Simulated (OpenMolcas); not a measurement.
## Ni⁴⁺: multiconfigurational calculation

Ni⁴⁺, among 4 point charges of −1 e at 2.02 Å, tetrahedron (Td), whose field is part of the energies. Computed at this level: state-averaged SS-CASPT2, IPEA shift 0.25, imaginary shift 0.1 hartree, closed shells 3s 3p correlated, active space 6 electrons in the shell 3d, basis ANO-RCC-VDZP, DKH2 scalar Hamiltonian, spin-orbit coupling by RASSI with atomic mean-field integrals (OpenMolcas).

## Input file
```
&GATEWAY
Coord
1

Ni 0.0 0.0 0.0
Basis=ANO-RCC-VDZP
Group=NoSym
NoMove
AngMom=0.0 0.0 0.0
AMFI
XField
4 Angstrom 0
1.166248 1.166248 1.166248 -1.000000
1.166248 -1.166248 -1.166248 -1.000000
-1.166248 1.166248 -1.166248 -1.000000
-1.166248 -1.166248 1.166248 -1.000000
&SEWARD
&RASSCF
FileOrb=start.orb
Symmetry=1
Spin=5
nActEl=6 0 0
Inactive=9
Ras2=5
CIRoot=5 5 1
SDav=5
CIMx=300
Iter=120 100
PrWF=0.3
OrbListing=Nothing
MaxOrb=0
>>> COPY $Project.JobIph JOB001
&RASSCF
FileOrb=start.orb
Symmetry=1
Spin=3
nActEl=6 0 0
Inactive=9
Ras2=5
CIRoot=45 45 1
SDav=45
CIMx=300
Iter=120 100
PrWF=0.3
OrbListing=Nothing
MaxOrb=0
>>> COPY $Project.JobIph JOB002
&RASSCF
FileOrb=start.orb
Symmetry=1
Spin=1
nActEl=6 0 0
Inactive=9
Ras2=5
CIRoot=50 50 1
SDav=50
CIMx=300
Iter=120 100
PrWF=0.3
OrbListing=Nothing
MaxOrb=0
>>> COPY $Project.JobIph JOB003
&RASSI
NrOfJobIphs=3 5 45 50
1 2 3 4 5
1 2 3 4 5 6 7 8 9 10 11 12 13 14 15 16 17 18 19 20 21 22 23 24 25 26 27
28 29 30 31 32 33 34 35 36 37 38 39 40 41 42 43 44 45
1 2 3 4 5 6 7 8 9 10 11 12 13 14 15 16 17 18 19 20 21 22 23 24 25 26 27
28 29 30 31 32 33 34 35 36 37 38 39 40 41 42 43 44 45 46 47 48 49 50
IphNames
JOB001
JOB002
JOB003
EJob
SpinOrbit
DIPRint=1.0
SOCoupling=1000.0
Subsets=2
Property=9
'ANGMOM' 1 'ANGMOM' 2 'ANGMOM' 3 'MLTPL  1' 1 'MLTPL  1' 2 'MLTPL  1' 3
'AMFI' 1 'AMFI' 2 'AMFI' 3
SOProperty=3
'ANGMOM' 1 'ANGMOM' 2 'ANGMOM' 3
>>> COPY JOB001 $Project.JobIph
&CASPT2
Multistate=5 1 2 3 4 5
NoMult
Frozen=5
IPEA=0.25
Imaginary=0.1
MaxIter=60
WThr=0.0 0.3 0.05
PrWF=0.5
NoMix
>>> COPY JOB002 $Project.JobIph
&CASPT2
Multistate=45 1 2 3 4 5 6 7 8 9 10 11 12 13 14 15 16 17 18 19 20 21 22
23 24 25 26 27 28 29 30 31 32 33 34 35 36 37 38 39 40 41 42 43 44 45
NoMult
Frozen=5
IPEA=0.25
Imaginary=0.1
MaxIter=60
WThr=0.0 0.3 0.05
PrWF=0.5
NoMix
>>> COPY JOB003 $Project.JobIph
&CASPT2
Multistate=50 1 2 3 4 5 6 7 8 9 10 11 12 13 14 15 16 17 18 19 20 21 22
23 24 25 26 27 28 29 30 31 32 33 34 35 36 37 38 39 40 41 42 43 44 45 46
47 48 49 50
NoMult
Frozen=5
IPEA=0.25
Imaginary=0.1
MaxIter=60
WThr=0.0 0.3 0.05
PrWF=0.5
NoMix
```

The file start.orb holds starting orbitals from an earlier step. A driver script formed the levels outside the program, from RASSI's spin-orbit matrix and the CASPT2 energies (for multi-state variants, the effective Hamiltonian), averaged over the components of each term or state. The log and the time are those of the CASPT2 step.

Command:
```bash
OMP_NUM_THREADS=1 MOLCAS_MEM=1689 MOLCAS_PROJECT=a pymolcas a.inp > a.log  # once for each step of the input, in one work folder
```

## Log (extracts)
```
--- CASPT2 ---
Orbital specifications:
      -----------------------

      Symmetry species                           1
                                                 a
      Frozen orbitals                            5
      Inactive orbitals                          4
      Active orbitals                            5
      Secondary orbitals                        20
      Deleted orbitals                           0
      Number of basis functions                 34
Type of calculation                        SS-CASPT2
      Fock operator                              state-specific
      IPEA shift                                 0.25
      Real shift                                 0.00
      Imaginary shift                            0.10
      The input orbitals will be transformed to quasi-canonical
Reference energy:       -1519.1946599452
      E2 (Non-variational):      -0.2940450063
      Shift correction:          -0.0000510230
      E2 (Variational):          -0.2940960292
      Total energy:           -1519.4887559744
      Residual norm:              0.0000004718
      Reference weight:           0.96527
      Contributions to the CASPT2 correlation energy
      Active & Virtual Only:         -0.0841474515
      One Inactive Excited:          -0.1466560144
      Two Inactive Excited:          -0.0632415404
Reference energy:       -1519.1946599452
      E2 (Non-variational):      -0.2940448590
      Shift correction:          -0.0000509975
      E2 (Variational):          -0.2940958564
      Total energy:           -1519.4887558017
      Residual norm:              0.0000004681
      Reference weight:           0.96527
      Contributions to the CASPT2 correlation energy
      Active & Virtual Only:         -0.0841464112
      One Inactive Excited:          -0.1466567943
      Two Inactive Excited:          -0.0632416536
::    CASPT2 Root  1     Total energy:  -1519.48875597
::    CASPT2 Root  2     Total energy:  -1519.48875580
::    CASPT2 Root  3     Total energy:  -1519.48628850
::    CASPT2 Root  4     Total energy:  -1519.48628724
::    CASPT2 Root  5     Total energy:  -1519.48628850
--- CASPT2 ---
Orbital specifications:
      -----------------------

      Symmetry species                           1
                                                 a
      Frozen orbitals                            5
      Inactive orbitals                          4
      Active orbitals                            5
      Secondary orbitals                        20
      Deleted orbitals                           0
      Number of basis functions                 34
Type of calculation                        SS-CASPT2
      Fock operator                              state-specific
      IPEA shift                                 0.25
      Real shift                                 0.00
      Imaginary shift                            0.10
      The input orbitals will be transformed to quasi-canonical
Reference energy:       -1519.0622279467
      E2 (Non-variational):      -0.2973405896
      Shift correction:          -0.0000505611
      E2 (Variational):          -0.2973911507
      Total energy:           -1519.3596190974
      Residual norm:              0.0000001596
      Reference weight:           0.96499
      Contributions to the CASPT2 correlation energy
      Active & Virtual Only:         -0.0828648179
      One Inactive Excited:          -0.1575930868
      Two Inactive Excited:          -0.0568826849
Reference energy:       -1519.0622279467
      E2 (Non-variational):      -0.2973813149
      Shift correction:          -0.0000505601
      E2 (Variational):          -0.2974318751
      Total energy:           -1519.3596598217
      Residual norm:              0.0000001601
      Reference weight:           0.96498
      Contributions to the CASPT2 correlation energy
      Active & Virtual Only:         -0.0828664932
      One Inactive Excited:          -0.1576035086
      Two Inactive Excited:          -0.0569113131
::    CASPT2 Root  1     Total energy:  -1519.35961910
::    CASPT2 Root  2     Total energy:  -1519.35965982
::    CASPT2 Root  3     Total energy:  -1519.35966806
::    CASPT2 Root  4     Total energy:  -1519.35964876
::    CASPT2 Root  5     Total energy:  -1519.35981619
::    CASPT2 Root  6     Total energy:  -1519.35842785
::    CASPT2 Root  7     Total energy:  -1519.35847829
::    CASPT2 Root  8     Total energy:  -1519.35838397
::    CASPT2 Root  9     Total energy:  -1519.35784128
::    CASPT2 Root 10     Total energy:  -1519.35782363
::    CASPT2 Root 11     Total energy:  -1519.35783670
::    CASPT2 Root 12     Total energy:  -1519.36410729
::    CASPT2 Root 13     Total energy:  -1519.36408426
::    CASPT2 Root 14     Total energy:  -1519.36408674
::    CASPT2 Root 15     Total energy:  -1519.35183870
::    CASPT2 Root 16     Total energy:  -1519.35152148
::    CASPT2 Root 17     Total energy:  -1519.35139259
::    CASPT2 Root 18     Total energy:  -1519.35154686
::    CASPT2 Root 19     Total energy:  -1519.35018806
::    CASPT2 Root 20     Total energy:  -1519.35020653
::    CASPT2 Root 21     Total energy:  -1519.35018896
::    CASPT2 Root 22     Total energy:  -1519.33089293
::    CASPT2 Root 23     Total energy:  -1519.33012595
::    CASPT2 Root 24     Total energy:  -1519.33018836
::    CASPT2 Root 25     Total energy:  -1519.33012464
::    CASPT2 Root 26     Total energy:  -1519.32963867
::    CASPT2 Root 27     Total energy:  -1519.32961577
::    CASPT2 Root 28     Total energy:  -1519.32818322
::    CASPT2 Root 29     Total energy:  -1519.32816334
::    CASPT2 Root 30     Total energy:  -1519.32811795
--- CASPT2 ---
Orbital specifications:
      -----------------------

      Symmetry species                           1
                                                 a
      Frozen orbitals                            5
      Inactive orbitals                          4
      Active orbitals                            5
      Secondary orbitals                        20
      Deleted orbitals                           0
      Number of basis functions                 34
Type of calculation                        SS-CASPT2
      Fock operator                              state-specific
      IPEA shift                                 0.25
      Real shift                                 0.00
      Imaginary shift                            0.10
      The input orbitals will be transformed to quasi-canonical
Reference energy:       -1518.9965288335
      E2 (Non-variational):      -0.2975176452
      Shift correction:          -0.0000506734
      E2 (Variational):          -0.2975683186
      Total energy:           -1519.2940971521
      Residual norm:              0.0000001226
      Reference weight:           0.96502
      Contributions to the CASPT2 correlation energy
      Active & Virtual Only:         -0.0820342068
      One Inactive Excited:          -0.1618113101
      Two Inactive Excited:          -0.0536721283
Reference energy:       -1518.9965288335
      E2 (Non-variational):      -0.2975754020
      Shift correction:          -0.0000506477
      E2 (Variational):          -0.2976260497
      Total energy:           -1519.2941548832
      Residual norm:              0.0000001214
      Reference weight:           0.96501
      Contributions to the CASPT2 correlation energy
      Active & Virtual Only:         -0.0820428123
      One Inactive Excited:          -0.1618699948
      Two Inactive Excited:          -0.0536625950
::    CASPT2 Root  1     Total energy:  -1519.29409715
::    CASPT2 Root  2     Total energy:  -1519.29415488
::    CASPT2 Root  3     Total energy:  -1519.29406071
::    CASPT2 Root  4     Total energy:  -1519.29406154
::    CASPT2 Root  5     Total energy:  -1519.29425840
::    CASPT2 Root  6     Total energy:  -1519.29491504
::    CASPT2 Root  7     Total energy:  -1519.29236111
::    CASPT2 Root  8     Total energy:  -1519.29235776
::    CASPT2 Root  9     Total energy:  -1519.29236052
::    CASPT2 Root 10     Total energy:  -1519.29264602
::    CASPT2 Root 11     Total energy:  -1519.29273631
::    CASPT2 Root 12     Total energy:  -1519.29267584
::    CASPT2 Root 13     Total energy:  -1519.29292519
::    CASPT2 Root 14     Total energy:  -1519.29223948
::    CASPT2 Root 15     Total energy:  -1519.29225152
::    CASPT2 Root 16     Total energy:  -1519.29218998
::    CASPT2 Root 17     Total energy:  -1519.28904939
::    CASPT2 Root 18     Total energy:  -1519.28910233
::    CASPT2 Root 19     Total energy:  -1519.28906673
::    CASPT2 Root 20     Total energy:  -1519.28909934
::    CASPT2 Root 21     Total energy:  -1519.28912426
::    CASPT2 Root 22     Total energy:  -1519.28591814
::    CASPT2 Root 23     Total energy:  -1519.26655669
::    CASPT2 Root 24     Total energy:  -1519.26121641
::    CASPT2 Root 25     Total energy:  -1519.26121444
::    CASPT2 Root 26     Total energy:  -1519.25881881
::    CASPT2 Root 27     Total energy:  -1519.25884237
::    CASPT2 Root 28     Total energy:  -1519.25885225
::    CASPT2 Root 29     Total energy:  -1519.21349323
::    CASPT2 Root 30     Total energy:  -1519.21351488
```

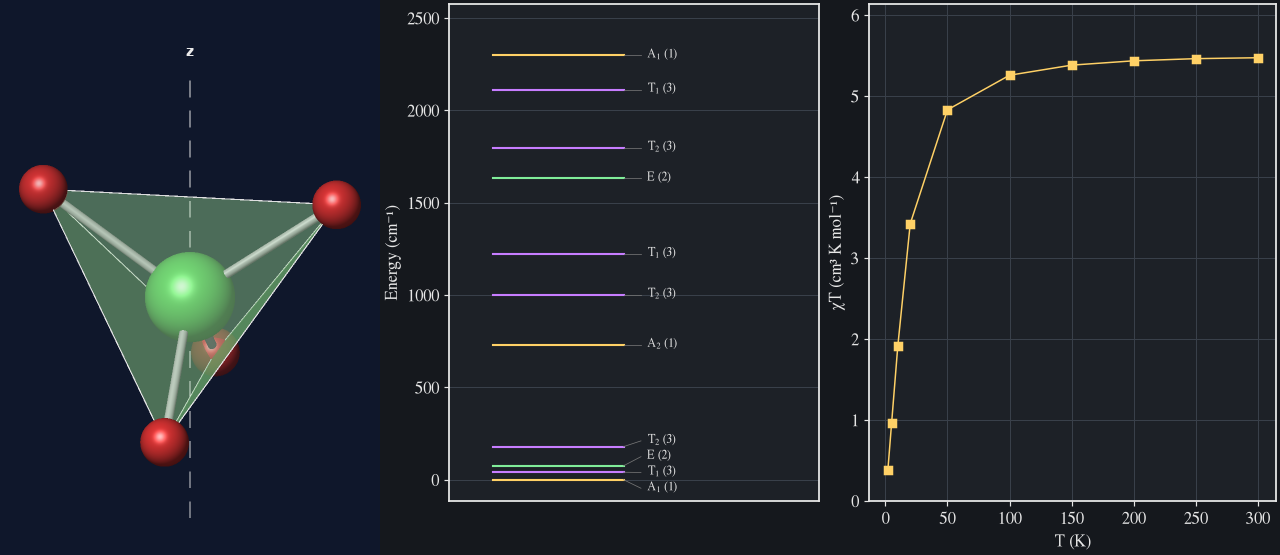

Ni⁴⁺ (3d⁶) among 4 point charges of −1 e at 2.02 Å, arranged as: tetrahedron (Td), with its levels and susceptibility. Labels give the representation in O, Td, D4 or D3 as the site allows (double group for half-integer spin) where it could be assigned and, in brackets, the degeneracy; spin-free states, where drawn, share the zero of the spin-orbit levels. Powder susceptibility by Van Vleck's formula. The ground level is A₁, non-degenerate, 100 % from states of spin multiplicity 5. The next level lies at 41 cm⁻¹ (T₁). χT is 0.385 cm³ K mol⁻¹ at 2 K and 5.48 at 300 K, an effective moment of 6.62 μB.

## Key numbers

- outcome: converged; degenerate states are split by up to 296 cm⁻¹
- energy of the lowest spin-free term: −1519.48876 hartree
- energy of the lowest spin-orbit level: −1519.49232 hartree
- CASPT2 correlation energy: −0.2941 hartree
- largest spread among components of a term: 295.9 cm⁻¹
- lowest reference weight: 0.956
- hardware: 1 thread of Intel Xeon (Granite Rapids), 64 GiB of memory available, shared host
- wall time: 5 s

## Notes

The components of ³T2, which symmetry makes degenerate, are split by 296 cm⁻¹ in CASPT2, and those of 4 more by over 50 cm⁻¹. This is an artefact; the levels of such states rest on averages and are uncertain by about as much. Caveats: point charges lack covalency, field too small at true ligand charges.
